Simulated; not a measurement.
# N_Si (0) in a 72-atom cell of Si (Fd-3m)

How does the lattice of Si (Fd-3m) respond to N_Si at charge 0, and which states lie at the filling edge? The model is a cell of 72 host atoms with 1 Si taken out and 1 N put in.

Program: an electronic-structure code. Level of theory: plane-wave PAW DFT, PBEsol and LDA; relaxation and single points of a defect supercell. Results are calculated unless marked as measured.

**1. Set-up**

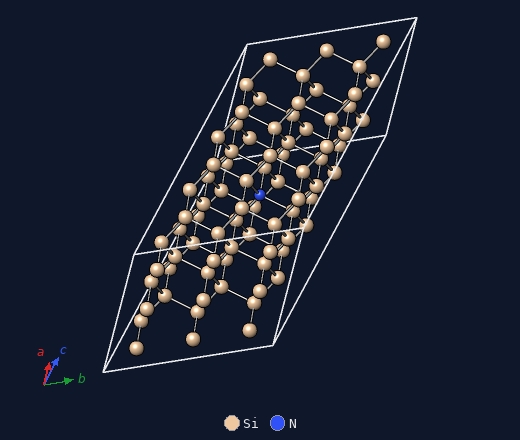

The starting structure, seen from a free direction (silicon light orange, nitrogen blue). Some periodic images of atoms are drawn too.

The cell holds 72 atoms: 71 Si and 1 N. Its edges and angles: a = 11.527 Å, b = 11.527 Å, c = 15.369 Å, α = 60.0°, β = 60.0°, γ = 60.0°. It derives from Si (space group Fd-3m). Nearest the centre at fractional (0.583, 0.583, 0.438): N35 at 0.00 Å, Si38 at 2.35 Å, Si60 at 2.35 Å, Si44 at 2.35 Å, Si36 at 2.35 Å, Si59 at 3.84 Å, Si57 at 3.84 Å, Si43 at 3.84 Å.

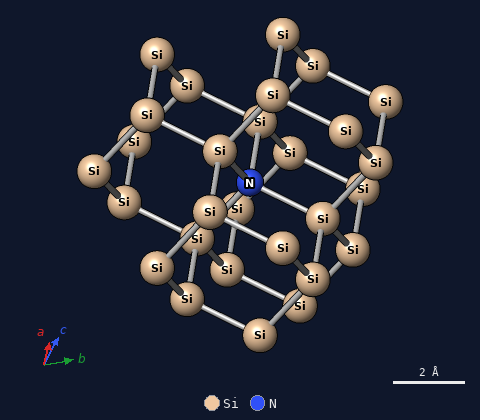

The atoms within 5 Å of the centre.

Coordinates:

```xyz
72
Lattice="0.0000 8.1506 8.1506 8.1506 0.0000 8.1506 10.8674 10.8674 0.0000" Properties=species:S:1:pos:R:3 pbc="T T T"
Si    4.0753    4.0753    4.0753
Si    2.7169    2.7169    2.7169
Si    6.7922    6.7922    4.0753
Si    5.4337    5.4337    2.7169
Si    9.5090    9.5090    4.0753
Si    8.1506    8.1506    2.7169
Si   12.2259   12.2259    4.0753
Si   10.8674   10.8674    2.7169
Si    6.7922    4.0753    6.7922
Si    5.4337    2.7169    5.4337
Si    9.5090    6.7922    6.7922
Si    8.1506    5.4337    5.4337
Si   12.2259    9.5090    6.7922
Si   10.8674    8.1506    5.4337
Si   14.9427   12.2259    6.7922
Si   13.5843   10.8674    5.4337
Si    9.5090    4.0753    9.5090
Si    8.1506    2.7169    8.1506
Si   12.2259    6.7922    9.5090
Si   10.8674    5.4337    8.1506
Si   14.9427    9.5090    9.5090
Si   13.5843    8.1506    8.1506
Si   17.6596   12.2259    9.5090
Si   16.3012   10.8674    8.1506
Si    4.0753    6.7922    6.7922
Si    2.7169    5.4337    5.4337
Si    6.7922    9.5090    6.7922
Si    5.4337    8.1506    5.4337
Si    9.5090   12.2259    6.7922
Si    8.1506   10.8674    5.4337
Si   12.2259   14.9427    6.7922
Si   10.8674   13.5843    5.4337
Si    6.7922    6.7922    9.5090
Si    5.4337    5.4337    8.1506
N     9.5090    9.5090    9.5090
Si    8.1506    8.1506    8.1506
Si   12.2259   12.2259    9.5090
Si   10.8674   10.8674    8.1506
Si   14.9427   14.9427    9.5090
Si   13.5843   13.5843    8.1506
Si    9.5090    6.7922   12.2259
Si    8.1506    5.4337   10.8674
Si   12.2259    9.5090   12.2259
Si   10.8674    8.1506   10.8674
Si   14.9427   12.2259   12.2259
Si   13.5843   10.8674   10.8674
Si   17.6596   14.9427   12.2259
Si   16.3012   13.5843   10.8674
Si    4.0753    9.5090    9.5090
Si    2.7169    8.1506    8.1506
Si    6.7922   12.2259    9.5090
Si    5.4337   10.8674    8.1506
Si    9.5090   14.9427    9.5090
Si    8.1506   13.5843    8.1506
Si   12.2259   17.6596    9.5090
Si   10.8674   16.3012    8.1506
Si    6.7922    9.5090   12.2259
Si    5.4337    8.1506   10.8674
Si    9.5090   12.2259   12.2259
Si    8.1506   10.8674   10.8674
Si   12.2259   14.9427   12.2259
Si   10.8674   13.5843   10.8674
Si   14.9427   17.6596   12.2259
Si   13.5843   16.3012   10.8674
Si    9.5090    9.5090   14.9427
Si    8.1506    8.1506   13.5843
Si   12.2259   12.2259   14.9427
Si   10.8674   10.8674   13.5843
Si   14.9427   14.9427   14.9427
Si   13.5843   13.5843   13.5843
Si   17.6596   17.6596   14.9427
Si   16.3012   16.3012   13.5843
```

Known beforehand: the electronic dielectric constant, 13.29, and the static one, 13.29, computed on the host (DFPT, PBEsol).

The cell's shortest repeat is 11.5 Å.

The total moment is held at 1 μB.

**2. Relaxing the atoms, PBEsol**

Each atom starts 0.05 Å or so off its site in a random direction: a symmetric start keeps its symmetry, and would miss off-centre moves and Jahn–Teller distortions. Forces are taken at one point at (¼, ¼, ¼). The electron count is odd, so at least one spin is unpaired; this run locks the moment at 1 μB.

Input file q0_M1.relax/input.yaml:

```yaml
crystal:
  lattice:
    - [0.0, 2.71686156, 2.71686156]
    - [2.71686156, 0.0, 2.71686156]
    - [2.71686156, 2.71686156, 0.0]
  atoms:
    - { symbol: Si, position: [0.75, 0.75, 0.75] }
    - { symbol: Si, position: [0.5, 0.5, 0.5] }
  supercell: [3, 3, 4]
  defects: [{ substitution: { at: 34, symbol: "N" } }]
basis:
  ecutwfc: 420
  xc_grid: 2
hamiltonian:
  xc: pbesol
kpoints:
  mp_grid: { grid: [1, 1, 1], shift: [0.25, 0.25, 0.25] }
magnetization:
  spin_polarized: true
  initial_magnetization: 1
  spin_locking: { lock_magnetization: hard }
scf:
  occupations: { method: fixed }
  max_iter: 60
output:
  forces: true
  charged_corrections: { epsilon: 13.29, static_epsilon: 13.29 }
relax:
  f_tol: 0.02
  max_steps: 80
  random_displacement: { amplitude: 0.05, seed: 9384 }
checkpoint:
  write: "../q0_M1.relax.run"
  compress: false
  write_wavefunctions: true
  write_every: 100000
```

Run with:

```console
$ dft run input.yaml --threads 4 --pin off --max-ram 6594MiB --backend cpu --events-out ev --progress --plain --runs-dir out
```

Numbers of over 12 decimals in the logs are rounded to 6 here.

What it wrote:

```text
[... repeated set-up lines and file paths are left out, and long positions are rounded to six places ...]
Engine: dft, aarch64-unknown-linux-gnu
Pseudopotentials: kind: paw
Pseudopotential: Si, paw, valence charge 4, recommended cutoff 420 eV (normal), Si.paw
Pseudopotential: N, paw, valence charge 5, recommended cutoff 420 eV (normal), N.paw
Functional definition: PBEsol
  exchange = pbesol_x
  correlation = pbesol_c
Crystal: 72 atoms, lattice volume = 1443.893 Å³
Basis set: ecut = 420 eV, 28153 PW (Γ), exchange–correlation on 160×160×216 points (8 copies of the dense FFT grid, shifted against one another)
Bands: 217, of which v1, the nominal top of the filled ones, is band 145 counted from 1 (144 counted from 0)
Symmetry: 1 space group operations
k-points: 1
Non-local potential: Si, projectors of the file, l = 0: 2, l = 1: 2, l = 2: 2
Non-local potential: N, projectors of the file, l = 0: 2, l = 1: 2, l = 2: 1
PAW form: soft (Blöchl's): semilocal exchange-correlation on the pseudo side does not see the compensation charge
PAW frozen core: Si, regenerated for the run's functional, and the local potential with it (the file was generated under x = pbe(κ = 0.804, μ = 0.219515), c = pbe(β = 0.066725))
PAW frozen core: N, regenerated for the run's functional, and the local potential with it (the file was generated under x = pbe(κ = 0.804, μ = 0.219515), c = pbe(β = 0.066725))
PAW one-centre angular grid: Si, 110 points (default); XC on 64 Gauss nodes
PAW one-centre angular grid: N, 110 points (default); XC on 64 Gauss nodes
Initial density: superposition of atomic densities (chi_scale 0.1, normalization cell, long waves kept (reshape's long-wave potential 0.40 eV rms))
Starting moments: Σ|m| = 1 μB on 72 of 72 sites
Initial wavefunctions: pseudopotential atomic-orbital guess
Functional: x = pbesol(κ = 0.804, μ = 0.123457), c = pbesol(β = 0.046)
SCF iter   1: F=—  HF=-44509.919002 eV  |F-HF|=—  |Δ(HF+E_count)|=         —  Δρ=2.68e-2 (↑2.66e-2 ↓2.68e-2)  dr2=7.00e1  dr2_m=3.08e-3  M=1.000 μB ∫|m|=1.000 μB  β_m=0.30  ethr=3.10e-3  ⟨swp⟩=5.0  Hψ=1518  notcnv=0  defer=136
preconditioner: auto → Resta (q_TF=auto, 2.087 Å⁻¹)  ε∞=5.4  [insulator: Δε(μ)=0.298 eV  Ē_g=7.878 eV  n_scr=224 (ndim 8)  ℏωp=16.6 eV  f_vac=0.000  ε∞_Penn≈5.4]
spin=Collinear: Resta preconditioning applied to the charge; magnetization (m = ρ↑ − ρ↓) channel mixes plain (no charge-response kernel on spin).
SCF iter   2: F=—  HF=-44502.225898 eV  |F-HF|=—  |Δ(HF+E_count)|=    7.69e0  Δρ=1.79e-2 (↑1.79e-2 ↓1.79e-2)  dr2=1.87e1  dr2_m=1.32e-2  M=1.000 μB ∫|m|=1.032 μB  β_m=0.39  ethr=3.10e-3  ⟨swp⟩=3.5  Hψ=801  notcnv=0  defer=139
SCF iter   3: F=—  HF=-44499.129383 eV  |F-HF|=—  |Δ(HF+E_count)|=    3.10e0  Δρ=1.14e-2 (↑1.12e-2 ↓1.14e-2)  dr2=8.18e0  dr2_m=5.13e-3  M=1.000 μB ∫|m|=1.022 μB  β_m=0.57  ethr=3.10e-3  ⟨swp⟩=2.0  Hψ=743  notcnv=0  defer=140
SCF iter   4: F=—  HF=-44497.124121 eV  |F-HF|=—  |Δ(HF+E_count)|=    2.01e0  Δρ=1.92e-3 (↑1.87e-3 ↓1.92e-3)  dr2=3.19e-1  dr2_m=2.60e-4  M=1.000 μB ∫|m|=1.082 μB  β_m=0.58  ethr=2.83e-3  ⟨swp⟩=3.5  Hψ=590  notcnv=0  defer=141
SCF iter   5: F=—  HF=-44497.107621 eV  |F-HF|=—  |Δ(HF+E_count)|=   1.65e-2  Δρ=7.01e-4 (↑7.01e-4 ↓6.85e-4)  dr2=2.85e-2  dr2_m=9.67e-5  M=1.000 μB ∫|m|=1.086 μB  β_m=0.79  ethr=1.10e-4  ⟨swp⟩=2.5  Hψ=671  notcnv=0  defer=141
SCF iter   6: F=—  HF=-44497.126307 eV  |F-HF|=—  |Δ(HF+E_count)|=   1.87e-2  Δρ=1.96e-4 (↑1.96e-4 ↓1.79e-4)  dr2=3.08e-3  dr2_m=9.21e-6  M=1.000 μB ∫|m|=1.084 μB  β_m=0.86  ethr=9.86e-6  ⟨swp⟩=2.0  Hψ=460  notcnv=0  defer=141
SCF iter   7: F=—  HF=-44497.128356 eV  |F-HF|=—  |Δ(HF+E_count)|=   2.05e-3  Δρ=3.64e-5 (↑3.64e-5 ↓2.93e-5)  dr2=8.63e-5  dr2_m=2.70e-6  M=1.000 μB ∫|m|=1.084 μB  β_m=0.91  ethr=1.06e-6  ⟨swp⟩=2.0  Hψ=595  notcnv=0  defer=141
SCF iter   8: F=—  HF=-44497.128404 eV  |F-HF|=—  |Δ(HF+E_count)|=   4.82e-5  Δρ=1.26e-5 (↑8.10e-6 ↓1.26e-5)  dr2=8.92e-6  dr2_m=6.98e-7  M=1.000 μB ∫|m|=1.084 μB  β_m=0.94  ethr=3.46e-9  ⟨swp⟩=4.5  Hψ=1250  notcnv=0
SCF iter   9: F=—  HF=-44497.128406 eV  |F-HF|=—  |Δ(HF+E_count)|=   1.68e-6  Δρ=4.50e-6 (↑3.43e-6 ↓4.50e-6)  dr2=6.96e-7  dr2_m=1.68e-7  M=1.000 μB ∫|m|=1.084 μB  β_m=0.97  ethr=3.09e-9  ⟨swp⟩=4.0  Hψ=1034  notcnv=0
SCF iter  10: F=—  HF=-44497.128406 eV  |F-HF|=—  |Δ(HF+E_count)|=   2.03e-7  Δρ=1.90e-6 (↑1.90e-6 ↓1.46e-6)  dr2=7.74e-8  dr2_m=3.36e-8  M=1.000 μB ∫|m|=1.084 μB  β_m=0.98  ethr=2.41e-10  ⟨swp⟩=3.0  Hψ=1020  notcnv=0
SCF iter  11: F=-44497.128406 eV  HF=-44497.128406 eV  |F-HF|=3.64e-8  |Δ(HF+E_count)|=   3.47e-8  Δρ=1.18e-6 (↑2.52e-7 ↓1.18e-6)  dr2=4.45e-8  dr2_m=5.03e-9  M=1.000 μB ∫|m|=1.084 μB  ethr=2.68e-11  ⟨swp⟩=2.5  Hψ=771  notcnv=0
SCF 1 converged in 11 iterations: F = -44497.128406 eV  dr2 = 4.45e-8
  greatest PAW one-centre occupation: 0.843 electrons in one spin orbital (limit 2), on the N atom at site 34 (counted from 0), in its partial waves of l = 0
relax step   1: F+E_penalty+E_count = -44497.12840602 eV  Δ(F+E_penalty+E_count) = +0.000e0 eV  max|allowed force component| = 1.820e0 eV/Å  Δτ_max = 0.0000 Å  (11 SCF iters, dr2 threshold 1.00e-5 eV, accepted)
[... the SCF cycles and remarks between the steps are left out from here to the last step ...]
relax step   2: F+E_penalty+E_count = -44499.40240155 eV  Δ(F+E_penalty+E_count) = -2.274e0 eV  max|allowed force component| = 9.153e-1 eV/Å  Δτ_max = 0.1949 Å  (6 SCF iters, dr2 threshold 1.00e-4 eV, accepted)
relax step   3: F+E_penalty+E_count = -44499.91621881 eV  Δ(F+E_penalty+E_count) = -5.138e-1 eV  max|allowed force component| = 6.000e-1 eV/Å  Δτ_max = 0.1743 Å  (6 SCF iters, dr2 threshold 5.24e-5 eV, accepted)
relax step   4: F+E_penalty+E_count = -44500.05921153 eV  Δ(F+E_penalty+E_count) = -1.430e-1 eV  max|allowed force component| = 2.694e-1 eV/Å  Δτ_max = 0.1395 Å  (5 SCF iters, dr2 threshold 9.11e-5 eV, accepted)
relax step   5: F+E_penalty+E_count = -44500.07599831 eV  Δ(F+E_penalty+E_count) = -1.679e-2 eV  max|allowed force component| = 1.122e-1 eV/Å  Δτ_max = 0.0511 Å  (5 SCF iters, dr2 threshold 1.46e-5 eV, accepted)
relax step   6: F+E_penalty+E_count = -44500.07965259 eV  Δ(F+E_penalty+E_count) = -3.654e-3 eV  max|allowed force component| = 1.239e-1 eV/Å  Δτ_max = 0.0293 Å  (6 SCF iters, dr2 threshold 2.19e-6 eV, accepted)
relax step   7: F+E_penalty+E_count = -44500.08509514 eV  Δ(F+E_penalty+E_count) = -5.443e-3 eV  max|allowed force component| = 9.292e-3 eV/Å  Δτ_max = 0.0134 Å  (5 SCF iters, dr2 threshold 2.67e-6 eV, accepted)
iter 1 solved again at ethr=2.37e-10 eV; its pass at ethr=3.10e-3 eV (dr2=6.85e-7 eV) is discarded
SCF iter   1: F=—  HF=-44500.085095 eV  |F-HF|=—  |Δ(HF+E_count)|=         —  Δρ=3.26e-6 (↑3.26e-6 ↓3.14e-6)  dr2=6.83e-7  dr2_m=5.13e-9  M=1.000 μB ∫|m|=1.089 μB  β_m=0.30  ethr=2.37e-10  ⟨swp⟩=1.0  Hψ=1000  notcnv=0  defer=137
SCF iter   2: F=—  HF=-44500.085095 eV  |F-HF|=—  |Δ(HF+E_count)|=   3.00e-9  Δρ=2.21e-6 (↑2.21e-6 ↓2.21e-6)  dr2=3.34e-7  dr2_m=3.11e-9  M=1.000 μB ∫|m|=1.089 μB  β_m=0.57  ethr=2.36e-10  ⟨swp⟩=2.0  Hψ=533  notcnv=0  defer=137
iter 3 did not close the SCF: its close was put off for a magnetic moment that had not settled (scf_convergence_deferred on its scf_iter line)
SCF iter   3: F=-44500.085095 eV  HF=-44500.085095 eV  |F-HF|=2.89e-8  |Δ(HF+E_count)|=   5.26e-8  Δρ=1.11e-6 (↑1.11e-6 ↓1.02e-6)  dr2=8.72e-8  dr2_m=4.91e-10  M=1.000 μB ∫|m|=1.089 μB  β_m=0.58  ethr=3.46e-11  ⟨swp⟩=1.5  Hψ=1030  notcnv=0
SCF iter   4: F=-44500.085095 eV  HF=-44500.085095 eV  |F-HF|=7.28e-11  |Δ(HF+E_count)|=   4.64e-9  Δρ=1.72e-7 (↑1.65e-7 ↓1.72e-7)  dr2=2.14e-9  dr2_m=1.01e-11  M=1.000 μB ∫|m|=1.089 μB  ethr=3.02e-11  ⟨swp⟩=2.0  Hψ=1030  notcnv=0
SCF 8 converged in 4 iterations: F = -44500.085095 eV  dr2 = 2.14e-9
relax step   8: F+E_penalty+E_count = -44500.08509533 eV  Δ(F+E_penalty+E_count) = -1.839e-7 eV  max|allowed force component| = 9.249e-3 eV/Å  Δτ_max = 0.0000 Å  (4 SCF iters, accepted)
NSCF: frozen V_eff on 1 k-points
the band table was solved once a step of the walk had ended and its energy, with any forces and stress, was formed, with the checks that follow a solve (2433 applications of the Hamiltonian). They found nothing against the state; [...]
SCF converged after 4 iterations
Magnetization: 1.0000 μB (145.0000 up, 144.0000 down)
Absolute magnetization: 1.0909 μB (∫|ρ↑−ρ↓|, with the PAW one-centre terms)
Spin contamination: 0.0014 ħ² per cell (⟨S²⟩ above its minimum at these occupations)
Per-site moments (μB) at R_I (Å): [(-9.046702193561776e-5, 0.964057), (0.00165906, 0.971666), (0.000366509, 0.970013), [... 69 left out ...]
Free energy (F): -44500.085095 eV
Harris-Foulkes:  -44500.085095 eV  (|F-HF|=7.28e-11)
Internal energy: -44500.085095 eV  (E = F + TS)
E sigma→0 (E₀):  -44500.085095 eV
Fermi energy:    6.150280 (↑ 6.150280, ↓ 5.932703) eV
--- Per-component energies (eV) ---
  E_band       = 285.909155
  E_kinetic    = 2975.281076
  E_local      = -2306.085519  (includes V_loc(G=0)·N_el)
  E_nonlocal   = 1884.842346
  E_hartree    = 656.448657
  E_xc         = -3932.053753
  E_vxc        = -3388.848662  (∫ρ·V_xc dr)
  E_paw        = -35545.071349  (= ΣΔE_a)
  E_vpaw       = -192.177849  (= ΣTr[D̂ρ^β])
  E_aug_tail   = 0.000510  (compensation charges beyond the density's cutoff)
  E_ewald      = -8235.715969
  E_core_change = 2.268905  (= ΣΔE_core)
  E_smearing   = -0.000000  (= −TS)
  E_closure    = 0.000000  (closes the sum)
  Σ components = -44500.085095   (vs F -44500.085095, Δ=0.00e0)
--- Forces (eV/Å), atoms counted from 1 ---
  atom   1  Si     0.00003155    -0.00044364     0.00032492
  atom   2  Si    -0.00019728    -0.00122411    -0.00000154
  [... 30 atoms left out ...]
  atom  33  Si    -0.00011268    -0.00062801     0.00189607
  [... 1 atom left out ...]
  atom  35  N     -0.00924867    -0.00475160    -0.00775405
  atom  36  Si     0.00591334     0.00591003     0.00695714
  [... 1 atom left out ...]
  atom  38  Si     0.00123611     0.00163457    -0.00236284
  [... 2 atoms left out ...]
  atom  41  Si    -0.00182110    -0.00377714     0.00475740
  [... 1 atom left out ...]
  atom  43  Si     0.00195410    -0.00321347     0.00176467
  atom  44  Si     0.00558461    -0.00165576    -0.00127628
  [... 12 atoms left out ...]
  atom  57  Si    -0.00016765    -0.00160204    -0.00011622
  [... 1 atom left out ...]
  atom  59  Si    -0.00309540    -0.00142168    -0.00153931
  atom  60  Si    -0.00338609     0.00242848    -0.00045013
  [... 12 atoms left out ...]
  max |Σ_I F_I| component: 9.50e-6 eV/Å
--- Band table (eV) ---
  k-point 0 ↑: bands = ["-10.1663", "-5.6682", "-5.0605", "-4.9629", [... 209 left out ...] "10.1338", "10.1464", "10.1572", "10.1743"]
  k-point 0 ↓: bands = ["-10.0399", "-5.6596", "-5.0508", "-4.9541", [... 209 left out ...] "10.1586", "10.1622", "10.1734", "10.1873"]
--- Relaxed structure (8 steps of the walk, 8 accepted, 0 SCFs on fresh bases) ---
  F+E_penalty+E_count = -44500.08509533 eV   max|allowed force component| = 9.249e-3 eV/Å
  atoms:
    - { symbol: Si, position: [0.250079, 0.248322, 0.188786] }
    - { symbol: Si, position: [0.168257, 0.166544, 0.123391] }
    [... 30 atoms left out ...]
    - { symbol: Si, position: [0.586989, 0.585312, 0.190489] }
    [... 1 atom left out ...]
    - { symbol: N, position: [0.584574, 0.583040, 0.438147] }
    - { symbol: Si, position: [0.513258, 0.511711, 0.381893] }
    [... 1 atom left out ...]
    - { symbol: Si, position: [0.514741, 0.513084, 0.594812] }
    [... 2 atoms left out ...]
    - { symbol: Si, position: [0.583153, 0.905982, 0.195544] }
    [... 1 atom left out ...]
    - { symbol: Si, position: [0.582922, 0.909340, 0.438030] }
    - { symbol: Si, position: [0.508564, 0.798948, 0.385223] }
    [... 12 atoms left out ...]
    - { symbol: Si, position: [0.907800, 0.581400, 0.195546] }
    [... 1 atom left out ...]
    - { symbol: Si, position: [0.911089, 0.581239, 0.438081] }
    - { symbol: Si, position: [0.800691, 0.506900, 0.385261] }
    [... 12 atoms left out ...]
```

The job ended after 2.9 min (4 threads of Arm Neoverse V2, shared host; peak memory 3.4 GiB; 11 min of CPU time).

The steps of the relaxation:

```tsv
step	energy less that of the first step (eV)	largest force component (eV/Å)
1	0.0000	1.8196
2	-2.2740	0.9153
3	-2.7878	0.6000
4	-2.9308	0.2694
5	-2.9476	0.1122
6	-2.9512	0.1239
7	-2.9567	0.0093
8	-2.9567	0.0092
```

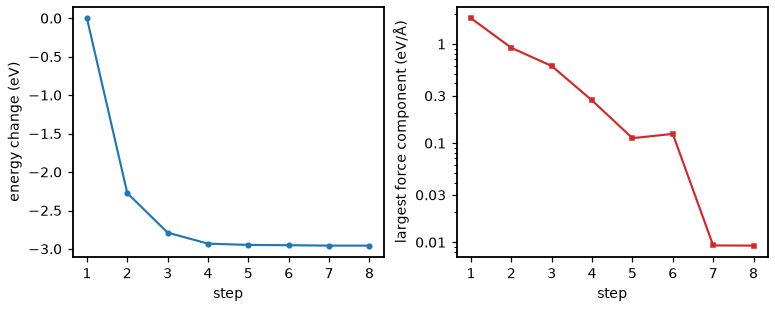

Energy and largest force along the relaxation.

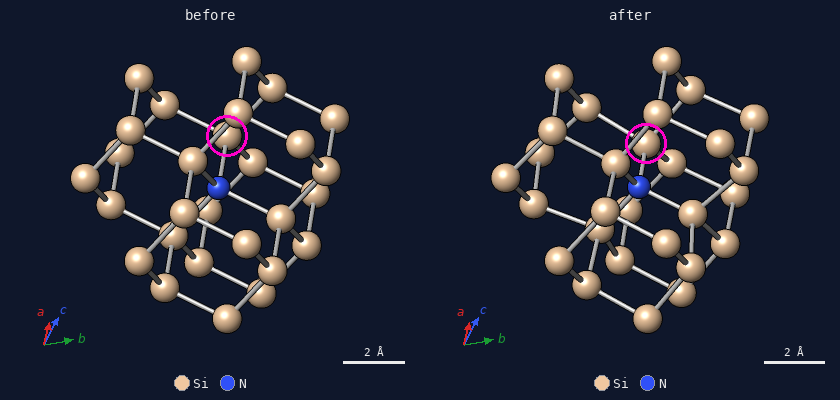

Before and after: the atoms that start within 5 Å of the centre. Si38, which moves most, is ringed if it is among them.

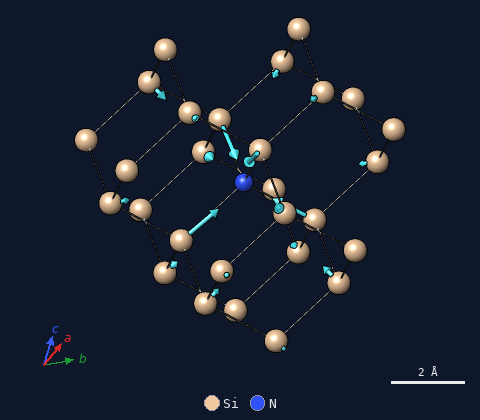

Displacements in the relaxation from the typed sites near the centre, exaggerated, the mean shift taken out; the longest in the cell stands for 0.37 Å.

The atoms that moved most (Å, from the sites as typed, ahead of the random displacement, the mean shift of all atoms taken out):

```tsv
atom	dx	dy	dz	length
Si38	-0.212	-0.212	0.225	0.374
Si36	0.180	0.179	0.202	0.324
Si44	-0.159	0.177	-0.212	0.319
Si60	0.178	-0.158	-0.212	0.319
Si29	-0.013	-0.089	0.100	0.135
Si13	-0.089	-0.012	0.100	0.134
Si41	0.010	0.082	-0.091	0.123
Si57	0.082	0.011	-0.090	0.122
```

The largest force component ends at 0.0092 eV/Å, within the tolerance of 0.02 eV/Å. The energy fell by 2.96 eV, counted from the randomly displaced start.

Neighbours of N35 at the end:

```tsv
atom	distance (Å)
Si38	1.966
Si44	2.032
Si60	2.034
Si36	2.049
Si13	3.703
Si29	3.703
Si41	3.726
Si57	3.727
Si37	3.733
Si43	3.751
Si59	3.753
Si27	3.769
Si11	3.769
Si19	3.776
Si51	3.778
Si33	3.779
```

[end of part 1 of 2]

[Logs are printed without paths, hosts, clocks, repeated set-up lines and the standing remarks that a program may print on its own settings, such as how far it seeks lower states.]

[Hosts, paths, dates, database ids (printed as entryN), source tags and the programs' standing remarks are cut or masked in the printed files.]

[A defect's name tells the site on which it was built; relaxed atoms can leave that site.]

[For some hosts the program warned that the k-mesh of the response run may be too coarse for force constants and the static dielectric constant; such warnings are not shown here.]
